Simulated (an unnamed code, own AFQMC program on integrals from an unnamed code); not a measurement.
# CHAlGa (doublet): AFQMC on the coupled-cluster ladder at distance C2–Ga3 = 5.029 Å, cc-pVDZ, part 2 of 2

unnamed code, Gaussian basis, and an in-house AFQMC program on its integrals; all values are calculated; cc-pVDZ, frozen cores.

## Step 9: CCSDT(Q) on UHF

Contents of in.yaml:

```yaml
crystal:
  periodic: [false, false, false]
  atoms:
    - {symbol: Al, position_ang: [0.000000, 0.636831, 4.076011]}
    - {symbol: C, position_ang: [0.000000, 1.616481, 2.489453]}
    - {symbol: Ga, position_ang: [0.000000, -0.564150, -2.042179]}
    - {symbol: H, position_ang: [0.000000, 2.714928, 2.489944]}
basis:
  gaussian: {orbitals: cc-pVDZ}
magnetization: {spin_polarized: true, initial_magnetization: 1}
correlation: {method: ccsdt_q, electrons: outside_noble_gas}
```

Launch:

```sh
$ dft run in.yaml --threads 1 --pin off --events-out ev --progress --plain --max-ram 1382MiB
```

The log of the run (excerpt; [...] marks lines left out):

```text
Functional definition: HF
  name "HF"
  cite "Fock, Z. Phys. 61, 126 (1930) doi:10.1007/BF01340294"
  parent pbe
[...]
1198 factors; integrals over basis functions are off by at most 2.4e-7 eV
[...]
mean field -59958.95932437 eV, -2203.4511135281 hartree, gradient 1.1e-10 eV, S^2 2.001192; 46 other end points of the search recorded, 0 dependent functions left out
determinant -59958.95932437 eV, -2203.4511135281 hartree, with singles and doubles -59964.52151893 eV, -2203.6555204082 hartree
determinant -59958.95696303 eV, -2203.4510267506 hartree, with singles and doubles -59964.51811744 eV, -2203.6553954058 hartree
determinant -59958.93456015 eV, -2203.4502034599 hartree, with singles and doubles -59964.49893211 eV, -2203.6546903577 hartree
determinant -59958.36914531 eV, -2203.4294248479 hartree, with singles and doubles -59964.08163355 eV, -2203.6393549188 hartree
[...]
determinant -59958.33077087 eV, -2203.4280146132 hartree, with singles and doubles -59964.11719558 eV, -2203.6406617993 hartree
determinant -59958.32965392 eV, -2203.4279735660 hartree, with singles and doubles -59964.11584392 eV, -2203.6406121264 hartree
determinant -59958.28413981 eV, -2203.4263009532 hartree, with singles and doubles -59964.07273266 eV, -2203.6390278169 hartree
20 core orbitals not correlated: weight in the atoms' cores, before any rotation towards them, 1.000 or more for the frozen orbitals, at most 0.000 for the correlated occupied ones
reference -59958.95932437 eV, -2203.4511135281 hartree; 6, 5 occupied and 38, 39 virtual orbitals, 1198 factors
second order -4.18022243 eV of doubles, -0.00000000 eV of singles
cycle   1  -5.00032102 eV  change   -8.2e-1 eV  update   1.0e-1
[...]
cycle  84  -5.76057610 eV  change   -6.5e-8 eV  update   1.4e-6
perturbative correction -0.01016401 eV, -0.0003735206 hartree
Total energy: -59964.73006448 eV, -2203.6631843157 hartree
```

Run time: 3.2 min. Hardware: 1 thread of Intel Xeon Platinum 8488C (Sapphire Rapids), shared host; peak memory 0.51 GiB.

From the report: ⟨S²⟩ of the determinant 2.001 (pure doublet: 0.75); correlation -5.7707 eV; T1 0.052; largest double amplitude 0.10. The determinant of CCSDT(Q) (⟨S²⟩ 2.00) is far from a pure spin state, so its energy mixes those of several spin states; high orders of coupled cluster remove much of that, low ones don't.

## Step 10: Phaseless AFQMC, CISD trial on UHF

It reads the integrals that the CCSD(T) run on this determinant wrote.

Launch:

```sh
$ afqmc ham --method phaseless --trial cisd --walkers 60 --populations 1 --least-time 40 --time-step 0.005 --steps-per-block 50 --equilibration-blocks 40 --max-blocks 300 --target-error 0.0008 --factor-cut 1e-05 --start spin_pure --seed 2834 --release-times 0.24,0.51,0.99,1.62,2.4 --release-step 0.03 --release-every 4 --taylor-order 6
```

The log of the run:

```text
orbitals 44  electrons 6 5  factors 307 of 683
reference energy -2203.45111151 Eh
CCSD correlation -0.20454976 Eh in 26 cycles, weight of the determinant in the CISD state 0.8011
energy of the start -2203.642239 Eh
 block  time / (1/Eh)  mean weight  energy / Eh
     1     0.250  0.9990  -2203.644206
     2     0.500  0.9985  -2203.649337
     3     0.750  0.9997  -2203.650763
     4     1.000  0.9998  -2203.654168
     5     1.250  1.0012  -2203.657002
     6     1.500  1.0008  -2203.656564
     7     1.750  0.9985  -2203.655049
     8     2.000  1.0009  -2203.655104
     9     2.250  1.0018  -2203.652243
    10     2.500  1.0011  -2203.652989
    11     2.750  0.9999  -2203.657416
    16     4.000  1.0004  -2203.653948
    21     5.250  1.0017  -2203.657275
    26     6.500  0.9992  -2203.656961
    31     7.750  1.0005  -2203.659903
    36     9.000  1.0013  -2203.659992
    41    10.250  1.0012  -2203.663737
    46    11.500  0.9988  -2203.667633
    51    12.750  1.0009  -2203.658818
    56    14.000  0.9964  -2203.654970
    61    15.250  1.0000  -2203.660523
    66    16.500  1.0007  -2203.661414
    71    17.750  1.0028  -2203.664215
    76    19.000  1.0001  -2203.663909
    81    20.250  1.0029  -2203.663395
    86    21.500  0.9998  -2203.664962
    91    22.750  0.9998  -2203.666263
    96    24.000  1.0016  -2203.662493
   101    25.250  1.0002  -2203.657928
   106    26.500  0.9996  -2203.669848
   111    27.750  1.0013  -2203.663595
   116    29.000  0.9995  -2203.657819
   121    30.250  0.9984  -2203.661686
   126    31.500  1.0002  -2203.673096
   131    32.750  0.9980  -2203.664303
   136    34.000  1.0013  -2203.662236
   141    35.250  0.9984  -2203.657735
   146    36.500  0.9990  -2203.658262
   151    37.750  1.0007  -2203.659414
   156    39.000  0.9991  -2203.663722
   161    40.250  1.0005  -2203.653403
   166    41.500  1.0027  -2203.664934
   171    42.750  1.0001  -2203.662814
   176    44.000  1.0026  -2203.663593
   181    45.250  0.9979  -2203.666993
   186    46.500  0.9995  -2203.663432
   191    47.750  1.0019  -2203.675492
   196    49.000  0.9989  -2203.663278
blocks merged  error / Eh  count
     1  0.000366  160
     2  0.000458  80
     4  0.000520  40
     8  0.000582  20
    16  0.000525  10
released: time / (1/Eh)  energy / Eh  error  mean overlap
  0.24  -2203.664033  0.000665  0.9930
  0.51  -2203.663335  0.000633  0.9939
  0.99  -2203.662118  0.000835  1.0019
  1.62  -2203.661601  0.000945  1.0416
  2.40  -2203.665287  0.001036  0.9856
energy -2203.663161 +/- 0.000582 Eh
```

Hardware: 1 thread of Intel Xeon Platinum 8488C (Sapphire Rapids), shared host.

Energy -59964.7294 ± 0.0158 eV. Caveats: constraint bias not in the error.

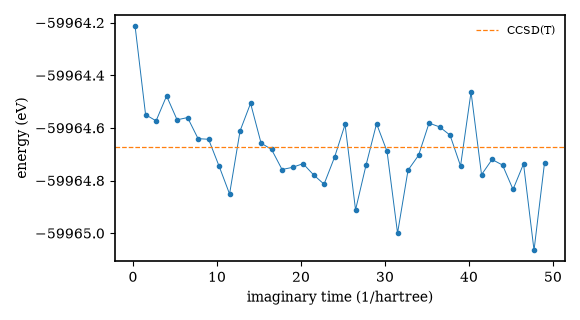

Block energies along the walk.

## Step 11: Phaseless AFQMC, single-determinant trial on UHF

It reads the integrals that the CCSD(T) run on this determinant wrote.

Launch:

```sh
$ afqmc ham --method phaseless --trial hf --walkers 120 --populations 1 --least-time 40 --time-step 0.005 --steps-per-block 20 --equilibration-blocks 160 --max-blocks 600 --target-error 0.0024000000000000002 --factor-cut 1e-05 --start spin_pure --seed 3338 --taylor-order 6
```

The log of the run:

```text
orbitals 44  electrons 6 5  factors 307 of 683
reference energy -2203.45111151 Eh
CCSD correlation -0.20454976 Eh in 26 cycles, weight of the determinant in the CISD state 0.8011
energy of the start -2203.454675 Eh
 block  time / (1/Eh)  mean weight  energy / Eh
     1     0.100  1.0007  -2203.488800
     2     0.200  1.0012  -2203.510829
     3     0.300  0.9995  -2203.526063
     4     0.400  1.0010  -2203.543500
     5     0.500  1.0009  -2203.563966
     6     0.600  1.0010  -2203.577426
     7     0.700  1.0006  -2203.594890
     8     0.800  0.9996  -2203.597848
     9     0.900  1.0010  -2203.604635
    10     1.000  1.0012  -2203.612012
    15     1.500  1.0003  -2203.617146
    29     2.900  0.9994  -2203.654381
    43     4.300  0.9999  -2203.624992
    57     5.700  1.0000  -2203.647303
    71     7.100  1.0001  -2203.686403
    85     8.500  1.0004  -2203.648736
    99     9.900  0.9991  -2203.662563
   113    11.300  1.0000  -2203.645115
   127    12.700  1.0005  -2203.653706
   141    14.100  0.9939  -2203.635200
   155    15.500  1.0001  -2203.645756
   169    16.900  1.0006  -2203.660332
   183    18.300  1.0003  -2203.652426
   197    19.700  1.0018  -2203.655245
   211    21.100  1.0004  -2203.641905
   225    22.500  0.9999  -2203.642125
   239    23.900  0.9996  -2203.643063
   253    25.300  1.0004  -2203.690703
   267    26.700  1.0010  -2203.658636
   281    28.100  1.0020  -2203.675962
   295    29.500  1.0007  -2203.666280
   309    30.900  1.0006  -2203.678312
   323    32.300  1.0003  -2203.651745
   337    33.700  1.0001  -2203.662170
   351    35.100  0.9999  -2203.702201
   365    36.500  0.9997  -2203.649065
   379    37.900  1.0027  -2203.661562
   393    39.300  0.9992  -2203.650795
   407    40.700  0.9984  -2203.656866
   421    42.100  0.9994  -2203.656242
   435    43.500  1.0002  -2203.652509
   449    44.900  1.0004  -2203.642122
   463    46.300  1.0002  -2203.669707
   477    47.700  0.9975  -2203.658170
   491    49.100  0.9997  -2203.672882
   505    50.500  1.0007  -2203.658920
   519    51.900  1.0007  -2203.667486
   533    53.300  0.9999  -2203.672627
   547    54.700  1.0008  -2203.675963
blocks merged  error / Eh  count
     1  0.000694  400
     2  0.000935  200
     4  0.001229  100
     8  0.001549  50
    16  0.001902  25
    32  0.002517  12
energy -2203.660325 +/- 0.001902 Eh
```

Energy -59964.6522 ± 0.0517 eV. Caveats: constraint bias not in the error. The error still grows with block length (0.0421 to 0.0685 eV), so the bar may be too small.

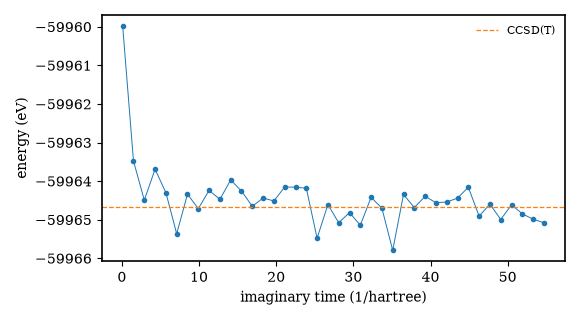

Block energies along the walk.

## Step 12: All levels side by side

On the UHF determinant, counted from CCSDT(Q) (a yardstick, not exact):

| level | energy (eV) | from CCSDT(Q) (meV) | statistical error (meV) |
| --- | --- | --- | --- |
| HF | -59958.9593 | +5770.8 |  |
| MP2 | -59963.1395 | +1590.6 |  |
| CCSD | -59964.5254 | +204.7 |  |
| CCSD(T) | -59964.6716 | +58.5 |  |
| CCSDT(Q) | -59964.7301 | 0.0 |  |
| Phaseless AFQMC, CISD trial, step 0.005, 60 walkers | -59964.7294 | +0.6 | 15.8 |
| Phaseless AFQMC, single-determinant trial, step 0.005, 120 walkers | -59964.6522 | +77.8 | 51.7 |

The functionals' totals stand on their own zeros and serve differences with other points: PBE -60008.647 eV; r2SCAN -60019.786 eV; PBE0 -60010.327 eV; B3LYP -60023.821 eV; wB97M-V -60018.039 eV; B2PLYP -60005.993 eV.

## Step 13: Results

This closing draws on all 2 parts.

```
                                                      quantity             value
                                  CCSD(T) on UHF from CCSDT(Q)         +58.5 meV
              Phaseless AFQMC, CISD trial on UHF from CCSDT(Q)   +0.6 ± 15.8 meV
Phaseless AFQMC, single-determinant trial on UHF from CCSDT(Q)  +77.8 ± 51.7 meV
```

In words: On UHF the phaseless walk with the CISD trial lies +0.6 meV from CCSDT(Q), within three error bars. Error bars are statistical and leave out the constraint, the time step and what remains of the start.
